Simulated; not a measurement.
# SrC2: doping and the phonons

Aim: how do added electrons or holes change the phonons of SrC2?

Calculated with an electronic-structure code; DFT PBEsol, scalar-relativistic, plane waves, PAW.

## Step 1: The starting structure

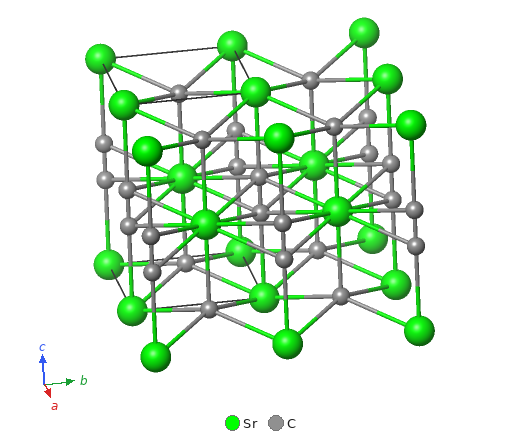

Start, viewed slightly off an axis; strontium green, carbon grey. 2×2×1 cells are drawn. This picture shows the conventional cell, with its axes. Some periodic images of atoms are drawn too.

## Step 2: The cell as tabulated

The cell keeps its given size, so that the results do not carry the functional's error in volume. The ions relax in it.

input.yaml reads:

```yaml
crystal:
  lattice:
    - [-2.05715, 2.05715, 3.383]
    - [2.05715, -2.05715, 3.383]
    - [2.05715, 2.05715, -3.383]
  atoms:
    - { symbol: Sr, position: [0.0, 0.0, 0.0] }
    - { symbol: C, position: [0.412, 0.412, 0.0] }
    - { symbol: C, position: [0.588, 0.588, 0.0] }
kpoints:
  mp_grid: { grid: [10, 10, 10] }
hamiltonian:
  xc: pbesol
scf:
  occupations: { method: gaussian, width: 0.02 }
output:
  forces: true
  stress: true
  eigenvalues: true
  populations: true
relax:
  adjacent_minimum: "off"
  f_tol: 0.001
  max_steps: 60
```

Started as:

```
$ dft run input.yaml --threads 4 --pin off --max-ram 8192MiB --backend cpu --events-out ev --progress --plain --runs-dir out
```

Numbers of over 12 decimals in the logs are rounded to 6 here.

The log of the run:

```text
Warning: output.stress: scf.convergence.dr2_threshold = 1e-9 eV (the default of a walk held to its f_tol) is looser than the 3e-10 eV advised for a printed stress (1e-10 eV for each atom of the cell: 3). What an SCF threshold leaves in a stress goes as its square root, and in the free energy as the threshold itself, and one threshold admits the most on a small cell: [figures from the program's tests cut] Every solve  [...]
Engine: dft, x86_64-unknown-linux-gnu
Pseudopotentials: kind: paw
Pseudopotential: Sr, paw, valence charge 10, recommended cutoff 420 eV (normal), Sr.paw
Pseudopotential: C, paw, valence charge 4, recommended cutoff 420 eV (normal), C.paw
Functional definition: PBEsol
  exchange = pbesol_x
  correlation = pbesol_c
Crystal: 3 atoms, lattice volume = 57.266 Å³
Basis set: ecut = 420 eV, 1143 PW (Γ), exchange–correlation on 60×60×60 points (8 copies of the dense FFT grid, shifted against one another)
Bands: 13, of which v1, the nominal top of the filled ones, is band 9 counted from 1 (8 counted from 0)
Symmetry: 16 space group operations
Space group: I4/mmm (ITA 139), of the structure as read, at distance tolerance 3.9e-5 Å
k-points: 102 of 1000
Non-local potential: Sr, projectors of the file, l = 0: 3, l = 1: 2, l = 2: 2
Non-local potential: C, projectors of the file, l = 0: 2, l = 1: 2, l = 2: 1
PAW form: soft (Blöchl's): semilocal exchange-correlation on the pseudo side does not see the compensation charge
PAW frozen core: Sr, regenerated for the run's functional, and the local potential with it (the file was generated under x = pbe(κ = 0.804, μ = 0.219515), c = pbe(β = 0.066725))
PAW frozen core: C, regenerated for the run's functional, and the local potential with it (the file was generated under x = pbe(κ = 0.804, μ = 0.219515), c = pbe(β = 0.066725))
PAW one-centre angular grid: Sr, 110 points (default); XC on 64 Gauss nodes
PAW one-centre angular grid: C, 110 points (default); XC on 64 Gauss nodes
Initial density: superposition of atomic densities (neutral atoms: chi_scale 0, normalization atom), corrected by the library's trained network
Initial wavefunctions: pseudopotential atomic-orbital guess
Functional: x = pbesol(κ = 0.804, μ = 0.123457), c = pbesol(β = 0.046)
SCF iter   1: F=—  HF=-3985.088610 eV  |F-HF|=—  |Δ(HF+E_count)|=         —  Δρ=5.53e-3  dr2=2.19e-2  ethr=1.77e-3  ⟨swp⟩=7.9  Hψ=9938  notcnv=0
preconditioner: auto → none  [insulator: Δε(μ)=1.689 eV  Ē_g=13.896 eV  σ=0.020 eV  W_gap=1.00  n_scr=14 (ndim 8)  ℏωp=19.6 eV  f_vac=0.000  D(μ)=0.00/eV (n_scr^D=0)  ε∞_Penn≈3.0]
SCF iter   2: F=—  HF=-3985.083500 eV  |F-HF|=—  |Δ(HF+E_count)|=   5.11e-3  Δρ=1.41e-3  dr2=8.01e-4  ethr=1.22e-4  ⟨swp⟩=2.2  Hψ=2959  notcnv=0
SCF iter   3: F=—  HF=-3985.083806 eV  |F-HF|=—  |Δ(HF+E_count)|=   3.06e-4  Δρ=6.13e-4  dr2=1.32e-4  ethr=4.45e-6  ⟨swp⟩=2.6  Hψ=2198  notcnv=0
SCF iter   4: F=—  HF=-3985.083975 eV  |F-HF|=—  |Δ(HF+E_count)|=   1.69e-4  Δρ=2.51e-4  dr2=1.94e-5  ethr=7.32e-7  ⟨swp⟩=2.3  Hψ=1731  notcnv=0
SCF iter   5: F=—  HF=-3985.084004 eV  |F-HF|=—  |Δ(HF+E_count)|=   2.84e-5  Δρ=5.74e-5  dr2=9.79e-7  ethr=1.08e-7  ⟨swp⟩=2.3  Hψ=1825  notcnv=0
SCF iter   6: F=-3985.084006 eV  HF=-3985.084006 eV  |F-HF|=3.38e-8  |Δ(HF+E_count)|=   1.94e-6  Δρ=1.16e-5  dr2=8.62e-8  ethr=5.56e-10  ⟨swp⟩=7.6  Hψ=7539  notcnv=0
SCF 1 converged in 6 iterations: F = -3985.084006 eV  dr2 = 8.62e-8
  greatest PAW one-centre occupation: 0.987 electrons in one spin orbital (limit 2), on the Sr atom at site 0 (counted from 0), in its partial waves of l = 0
relax step   1: F+E_penalty+E_count = -3985.08400573 eV  Δ(F+E_penalty+E_count) = +0.000e0 eV  max|allowed force component| = 6.619e0 eV/Å  Δτ_max = 0.0000 Å  (6 SCF iters, dr2 threshold 1.00e-7 eV, accepted)
Initial density: handed on by an earlier stage of this run
Initial wavefunctions: those handed on with the density
iter 1 solved again at ethr=6.92e-4 eV; its pass at ethr=3.10e-3 eV (dr2=1.25e-1 eV) is discarded
SCF iter   1: F=—  HF=-3985.337663 eV  |F-HF|=—  |Δ(HF+E_count)|=         —  Δρ=1.42e-2  dr2=1.22e-1  ethr=6.92e-4  ⟨swp⟩=1.0  Hψ=6321  notcnv=0
preconditioner: auto → none  [insulator: Δε(μ)=1.366 eV  Ē_g=13.646 eV  σ=0.020 eV  W_gap=1.00  n_scr=14 (ndim 8)  ℏωp=19.6 eV  f_vac=0.000  D(μ)=0.00/eV (n_scr^D=0)  ε∞_Penn≈3.1]
SCF iter   2: F=—  HF=-3985.298646 eV  |F-HF|=—  |Δ(HF+E_count)|=   3.90e-2  Δρ=3.65e-3  dr2=2.69e-3  ethr=6.77e-4  ⟨swp⟩=2.1  Hψ=2235  notcnv=0
SCF iter   3: F=—  HF=-3985.298464 eV  |F-HF|=—  |Δ(HF+E_count)|=   1.82e-4  Δρ=1.25e-3  dr2=2.69e-4  ethr=1.49e-5  ⟨swp⟩=2.1  Hψ=1860  notcnv=0
SCF iter   4: F=—  HF=-3985.298542 eV  |F-HF|=—  |Δ(HF+E_count)|=   7.76e-5  Δρ=1.18e-4  dr2=2.33e-6  ethr=1.50e-6  ⟨swp⟩=2.1  Hψ=1629  notcnv=0
iter 5 did not close the SCF: its close was put off for the readings that it lacked (scf_convergence_deferred on its scf_iter line)
SCF iter   5: F=-3985.298545 eV  HF=-3985.298544 eV  |F-HF|=9.59e-8  |Δ(HF+E_count)|=   2.71e-6  Δρ=1.57e-5  dr2=4.55e-8  ethr=1.29e-8  ⟨swp⟩=2.7  Hψ=2416  notcnv=0
SCF iter   6: F=-3985.298545 eV  HF=-3985.298545 eV  |F-HF|=1.30e-9  |Δ(HF+E_count)|=   1.02e-7  Δρ=1.92e-6  dr2=1.11e-9  ethr=2.53e-10  ⟨swp⟩=2.4  Hψ=5000  notcnv=0
the search or the solves at the SCF's close seem to have found levels that the self-consistency loop had missed (the run counts 1). By its estimate they hold under 1e-12 electrons; where the run keeps them, the occupations were computed again with them
SCF 2 converged in 6 iterations: F = -3985.298545 eV  dr2 = 1.11e-9
relax step   2: F+E_penalty+E_count = -3985.29854451 eV  Δ(F+E_penalty+E_count) = -2.145e-1 eV  max|allowed force component| = 6.468e-1 eV/Å  Δτ_max = 0.0310 Å  (6 SCF iters, dr2 threshold 1.00e-4 eV, accepted)
SCF iter   1: F=—  HF=-3985.301633 eV  |F-HF|=—  |Δ(HF+E_count)|=         —  Δρ=1.55e-3  dr2=1.46e-3  ethr=9.28e-5  ⟨swp⟩=2.8  Hψ=3752  notcnv=0
preconditioner: auto → none  [insulator: Δε(μ)=1.529 eV  Ē_g=13.695 eV  σ=0.020 eV  W_gap=1.00  n_scr=14 (ndim 8)  ℏωp=19.6 eV  f_vac=0.000  D(μ)=0.00/eV (n_scr^D=0)  ε∞_Penn≈3.1]
SCF iter   2: F=—  HF=-3985.301163 eV  |F-HF|=—  |Δ(HF+E_count)|=   4.70e-4  Δρ=4.01e-4  dr2=3.20e-5  ethr=8.10e-6  ⟨swp⟩=2.1  Hψ=2615  notcnv=0
SCF iter   3: F=—  HF=-3985.301160 eV  |F-HF|=—  |Δ(HF+E_count)|=   3.45e-6  Δρ=1.40e-4  dr2=3.35e-6  ethr=1.78e-7  ⟨swp⟩=2.1  Hψ=1743  notcnv=0
iter 4 did not close the SCF: its close was put off for the readings that it lacked (scf_convergence_deferred on its scf_iter line)
SCF iter   4: F=-3985.301161 eV  HF=-3985.301161 eV  |F-HF|=1.97e-8  |Δ(HF+E_count)|=   8.57e-7  Δρ=1.32e-5  dr2=3.60e-8  ethr=1.86e-8  ⟨swp⟩=2.4  Hψ=1915  notcnv=0
iter 5 did not close the SCF: its close was put off for the readings that it lacked (scf_convergence_deferred on its scf_iter line)
SCF iter   5: F=-3985.301161 eV  HF=-3985.301161 eV  |F-HF|=1.48e-9  |Δ(HF+E_count)|=   2.94e-8  Δρ=2.23e-6  dr2=2.39e-9  ethr=2.00e-10  ⟨swp⟩=2.0  Hψ=2242  notcnv=0
SCF iter   6: F=-3985.301161 eV  HF=-3985.301161 eV  |F-HF|=3.55e-11  |Δ(HF+E_count)|=  9.10e-10  Δρ=3.95e-7  dr2=4.15e-11  ethr=1.33e-11  ⟨swp⟩=1.0  Hψ=3947  notcnv=0
SCF 3 converged in 6 iterations: F = -3985.301161 eV  dr2 = 4.15e-11
relax step   3: F+E_penalty+E_count = -3985.30116056 eV  Δ(F+E_penalty+E_count) = -2.616e-3 eV  max|allowed force component| = 7.714e-2 eV/Å  Δτ_max = 0.0036 Å  (6 SCF iters, dr2 threshold 2.61e-5 eV, accepted)
[...]
relax step   4: F+E_penalty+E_count = -3985.30119413 eV  Δ(F+E_penalty+E_count) = -3.358e-5 eV  max|allowed force component| = 2.838e-2 eV/Å  Δτ_max = 0.0007 Å  (6 SCF iters, dr2 threshold 3.72e-7 eV, accepted)
[...]
relax step   5: F+E_penalty+E_count = -3985.30119942 eV  Δ(F+E_penalty+E_count) = -5.288e-6 eV  max|allowed force component| = 3.130e-5 eV/Å  Δτ_max = 0.0002 Å  (6 SCF iters, dr2 threshold 5.03e-8 eV, accepted)
iter 1 solved again at ethr=1.00e-12 eV; its pass at ethr=3.10e-3 eV (dr2=1.57e-12 eV) is discarded
SCF iter   1: F=—  HF=-3985.301199 eV  |F-HF|=—  |Δ(HF+E_count)|=         —  Δρ=1.00e-7  dr2=2.02e-12  ethr=1.00e-12  ⟨swp⟩=2.4  Hψ=5922  notcnv=0
preconditioner: auto → none  [insulator: Δε(μ)=1.548 eV  Ē_g=13.700 eV  σ=0.020 eV  W_gap=1.00  n_scr=14 (ndim 8)  ℏωp=19.6 eV  f_vac=0.000  D(μ)=0.00/eV (n_scr^D=0)  ε∞_Penn≈3.1]
iter 2 did not close the SCF: its close was put off for the readings that it lacked (scf_convergence_deferred on its scf_iter line)
SCF iter   2: F=-3985.301199 eV  HF=-3985.301199 eV  |F-HF|=3.18e-12  |Δ(HF+E_count)|=   9.17e-7  Δρ=5.26e-8  dr2=7.73e-13  ethr=1.00e-12  ⟨swp⟩=2.0  Hψ=2238  notcnv=0
iter 3 did not close the SCF: its close was put off for the readings that it lacked (scf_convergence_deferred on its scf_iter line)
SCF iter   3: F=-3985.301199 eV  HF=-3985.301199 eV  |F-HF|=0.00e0  |Δ(HF+E_count)|=  3.64e-12  Δρ=3.29e-8  dr2=2.12e-13  ethr=1.00e-12  ⟨swp⟩=1.0  Hψ=1326  notcnv=0
iter 4 did not close the SCF: its close was put off for the readings that it lacked (scf_convergence_deferred on its scf_iter line)
SCF iter   4: F=-3985.301199 eV  HF=-3985.301199 eV  |F-HF|=1.82e-12  |Δ(HF+E_count)|=  1.36e-12  Δρ=6.44e-9  dr2=1.05e-14  ethr=1.00e-12  ⟨swp⟩=1.0  Hψ=1326  notcnv=0
iter 5 did not close the SCF: its close was put off for the readings that it lacked (scf_convergence_deferred on its scf_iter line)
SCF iter   5: F=-3985.301199 eV  HF=-3985.301199 eV  |F-HF|=1.36e-12  |Δ(HF+E_count)|=  1.82e-12  Δρ=2.49e-9  dr2=1.12e-15  ethr=1.00e-12  ⟨swp⟩=1.0  Hψ=1326  notcnv=0
SCF iter   6: F=-3985.301199 eV  HF=-3985.301199 eV  |F-HF|=9.09e-13  |Δ(HF+E_count)|=  4.55e-13  Δρ=1.51e-9  dr2=3.27e-16  ethr=1.00e-12  ⟨swp⟩=1.2  Hψ=3088  notcnv=0
SCF 6 converged in 6 iterations: F = -3985.301199 eV  dr2 = 3.27e-16
relax step   6: F+E_penalty+E_count = -3985.30119942 eV  Δ(F+E_penalty+E_count) = -4.547e-13 eV  max|allowed force component| = 3.078e-5 eV/Å  Δτ_max = 0.0000 Å  (6 SCF iters, accepted)
SCF converged after 6 iterations
Free energy (F): -3985.301199 eV
Harris-Foulkes:  -3985.301199 eV  (|F-HF|=9.09e-13)
Internal energy: -3985.301199 eV  (E = F + TS)
E sigma→0 (E₀):  -3985.301199 eV
Fermi energy:    5.392389 eV
--- Per-component energies (eV) ---
  E_band       = -112.496797
  E_kinetic    = 416.466490
  E_local      = -904.505764  (includes V_loc(G=0)·N_el)
  E_nonlocal   = 259.762660
  E_hartree    = 223.484971
  E_xc         = -264.810494
  E_vxc        = -277.034362  (∫ρ·V_xc dr)
  E_paw        = -2834.342637  (= ΣΔE_a)
  E_vpaw       = -54.155775  (= ΣTr[D̂ρ^β])
  E_aug_tail   = 0.000012  (compensation charges beyond the density's cutoff)
  E_ewald      = -881.532985
  E_core_change = 0.176548  (= ΣΔE_core)
  E_smearing   = -0.000000  (= −TS)
  E_closure    = -0.000000  (closes the sum)
  Σ components = -3985.301199   (vs F -3985.301199, Δ=0.00e0)
--- Forces (eV/Å), atoms counted from 1 ---
  atom   1  Sr     0.00000000    -0.00000000    -0.00000000
  atom   2  C      0.00000000    -0.00000000     0.00003078
  atom   3  C     -0.00000000    -0.00000000    -0.00003078
  max |Σ_I F_I| component: 5.55e-17 eV/Å
--- Stress (GPa, compression-positive) ---
       -1.787345      -0.000000       0.000000
       -0.000000      -1.787345      -0.000000
        0.000000      -0.000000      -1.065399
  P = ⅓ Tr σ = -1.5467 GPa (-15.467 kbar)
--- Band table (eV; the first three rows and the last of 102) ---
  k-point 0: bands = [... 5 lower, 2.2917, 2.4390, 3.7731, 3.7731, 8.0507, 8.0507, 9.1918, 9.8623]
  k-point 1: bands = [... 5 lower, 2.2151, 2.3927, 3.6000, 3.7129, 7.7868, 8.4211, 9.5432, 10.2090]
  k-point 2: bands = [... 5 lower, 2.0576, 2.2500, 3.4793, 3.5931, 7.2202, 9.4092, 10.4826, 10.7682]
  k-point 101: bands = [... 5 lower, 0.9697, 3.3936, 3.3936, 4.5826, 7.9084, 10.4911, 11.5142, 11.5142]
--- Relaxed structure (6 steps of the walk, 6 accepted, 0 SCFs on fresh bases) ---
  F+E_penalty+E_count = -3985.30119942 eV   max|allowed force component| = 3.078e-5 eV/Å
  atoms:
    - { symbol: Sr, position: [-1.2819416760100987e-19, -1.2819416760097877e-19, 0] }
    - { symbol: C, position: [0.406802, 0.406802, 0] }
    - { symbol: C, position: [0.593198, 0.593198, 0] }
--- Löwdin populations: 3 sites ---
  site symbol       q [e]
     0     Sr      8.3970
     1      C      4.6951
     2      C      4.6951
  spilling = 0.011824 (of n_electrons = 18.000000)
```

Run time: 6.7 s. Hardware: 4 threads of Intel Xeon Platinum 8259CL at 2.50GHz (Skylake/Cascade Lake), shared host; peak memory 0.47 GiB; 24 s of CPU time.

Relaxation path:

```tsv
step	energy less that of the first step (eV)	largest force component (eV/Å)
1	0.0000	6.6194
2	-0.2145	0.6468
3	-0.2172	0.0771
4	-0.2172	0.0284
5	-0.2172	0.0000
6	-0.2172	0.0000
```

The run keeps the 16 symmetry operations that it works with, so distortions that break them were not tested.

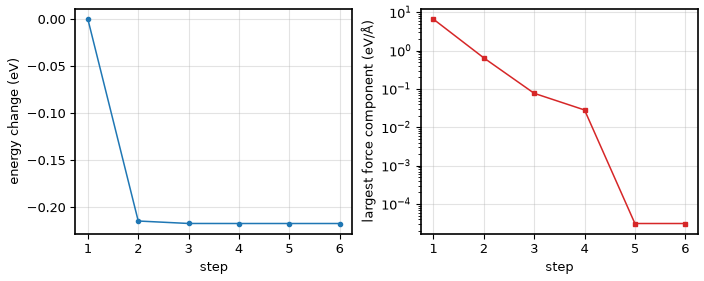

Energy and largest force along the relaxation.

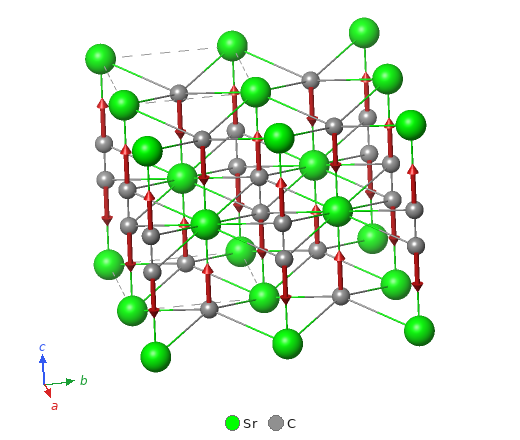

Displacements in the relaxation, exaggerated; the longest in the cell stands for 0.04 Å. 2×2×1 conventional cells are drawn. Some periodic images of atoms are drawn too.

The atoms that moved most (Å):

```tsv
atom	dx	dy	dz	length
C3	0.000	0.000	0.035	0.035
C2	0.000	0.000	-0.035	0.035
```

Final coordinates:

```xyz
3
Lattice="-2.0572 2.0572 3.3830 2.0572 -2.0572 3.3830 2.0572 2.0572 -3.3830" Properties=species:S:1:pos:R:3 pbc="T T T"
Sr    0.0000    0.0000    0.0000
C     0.0000    0.0000    2.7524
C     0.0000    0.0000    4.0136
```

Numbers from this step:

```yaml
free_energy: -3985.3012 eV
pressure: -1.547 GPa
energy_per_atom: -1328.4337 eV
volume_per_atom: 19.09 Å³/atom
vbm_k: 0.4, 0.4, -0.4
cbm_k: 0, 0, -0.5
gap_on_the_ground_state_mesh: 1.548 eV
direct_gap_on_the_ground_state_mesh: 2.364 eV
```

The relaxation ends 72 meV an atom lower, with a largest force component of 3.1e-5 eV/Å.

## Step 3: Self-consistent run, charge -0.3 e/cell

A self-consistent run at this geometry gives its density, potential and energy.

input.yaml reads:

```yaml
crystal:
  lattice:
    - [-2.05715, 2.05715, 3.383]
    - [2.05715, -2.05715, 3.383]
    - [2.05715, 2.05715, -3.383]
  atoms:
    - { symbol: Sr, position: [0.0, 0.0, 0.0] }
    - { symbol: C, position: [0.4068024985, 0.4068024985, 0.0] }
    - { symbol: C, position: [0.5931975015, 0.5931975015, 0.0] }
total_charge: -0.3
kpoints:
  mp_grid: { grid: [12, 12, 12] }
hamiltonian:
  xc: pbesol
scf:
  occupations: { method: fermi_dirac, width: 0.05 }
  n_extra_bands: 9
output:
  forces: true
  stress: true
  eigenvalues: true
  populations: true
```

The log of the run:

```text
[...]
Crystal: 3 atoms, lattice volume = 57.266 Å³
Basis set: ecut = 420 eV, 1143 PW (Γ), exchange–correlation on 60×60×60 points (8 copies of the dense FFT grid, shifted against one another)
Bands: 19, of which v1, the nominal top of the filled ones, is band 9 counted from 1 (8 counted from 0)
Symmetry: 16 space group operations
[...]
k-points: 163 of 1728
[...]
SCF iter   1: F=—  HF=-3983.381050 eV  |F-HF|=—  |Δ(HF+E_count)|=         —  Δρ=1.87e-2  dr2=2.91e-1  ethr=1.77e-3  ⟨swp⟩=6.8  Hψ=20884  notcnv=0  defer=81
[...]
SCF iter   8: F=-3983.271243 eV  HF=-3983.271243 eV  |F-HF|=2.69e-9  |Δ(HF+E_count)|=   1.23e-7  Δρ=3.10e-6  dr2=7.88e-9  ethr=5.46e-10  ⟨swp⟩=11.3  Hψ=16251  notcnv=0
SCF 1 converged in 8 iterations: F = -3983.271243 eV  dr2 = 7.88e-9
[...]
SCF converged after 8 iterations
Free energy (F): -3983.271243 eV
[...]
Internal energy: -3983.267384 eV  (E = F + TS)
E sigma→0 (E₀):  -3983.269313 eV
Entropy (-TS):   -0.003859 eV (-1.286 meV/atom)
Fermi energy:    7.146582 eV
[...]
--- Forces (eV/Å), atoms counted from 1 ---
  atom   1  Sr     0.00000000    -0.00000000    -0.00000000
  atom   2  C      0.00000000    -0.00000000    -0.83296392
  atom   3  C     -0.00000000     0.00000000     0.83296392
  max |Σ_I F_I| component: 1.39e-17 eV/Å
--- Stress (GPa, compression-positive) ---
       -7.723707       0.000000       0.000000
        0.000000      -7.723707      -0.000000
        0.000000      -0.000000      -4.621444
  P = ⅓ Tr σ = -6.6896 GPa (-66.896 kbar)
--- Band table (eV; the first three rows and the last of 163) ---
  k-point 0: bands = [... 5 lower, 2.2571, 2.3416, 3.6966, 3.6966, 7.9363, 7.9363, 9.0130, 9.7133, ... 6 higher]
  k-point 1: bands = [... 5 lower, 2.2008, 2.3087, 3.5654, 3.6518, 7.7405, 8.1989, 9.2619, 9.9705, ... 6 higher]
  k-point 2: bands = [... 5 lower, 2.0723, 2.1940, 3.4143, 3.5521, 7.2852, 8.9242, 9.9485, 10.4381, ... 6 higher]
  k-point 162: bands = [... 5 lower, 0.9038, 3.3122, 3.3122, 4.5372, 7.7041, 10.3161, 11.4526, 11.4526, ... 6 higher]
--- Löwdin populations: 3 sites ---
  site symbol       q [e]
     0     Sr      8.4070
     1      C      4.7845
     2      C      4.7845
  spilling = 0.017705 (of n_electrons = 18.300000)
```

Run time: 2.9 s. Hardware: 4 threads; peak memory 0.5 GiB.

The column dr2 measures how far the density is from self-consistency, as an energy; F and HF (Harris–Foulkes) agree once it is small.

This step gave:

```
free energy             : -3983.2712 eV
energy at zero smearing : -3983.2693 eV
smearing term TS        : 0.003859 eV
energy per atom         : -1327.7564 eV
```

Force by atom:

```tsv
atom	x (eV/Å)	y (eV/Å)	z (eV/Å)	size
Sr1	0.000	0.000	0.000	0.000
C2	0.000	0.000	-0.833	0.833
C3	0.000	0.000	0.833	0.833
```

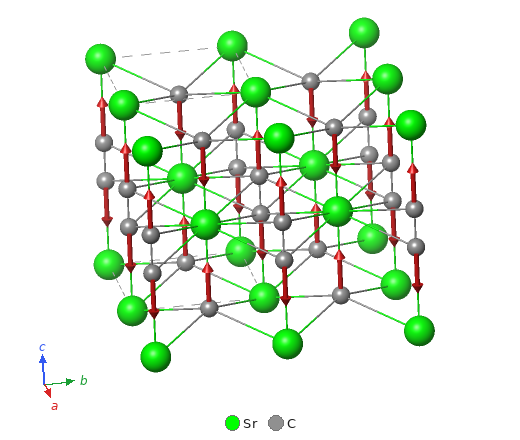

Force as arrows, the longest 0.833 eV/Å. 2×2×1 conventional cells are drawn. Some periodic images of atoms are drawn too.

The largest force, 0.83 eV/Å, shows that the atoms would still move at this level, mesh and basis.

(Part 1 of 3 ends here.)

[Launcher and loader lines and one remark on files are left out of these logs.]

[Logs are printed without paths, hosts, clocks, repeated set-up lines and the standing remarks that a program may print on its own settings, such as how far it seeks lower states.]

[Hosts, paths, dates, database ids (printed as entryN), source tags and the programs' standing remarks are cut or masked in the printed files.]
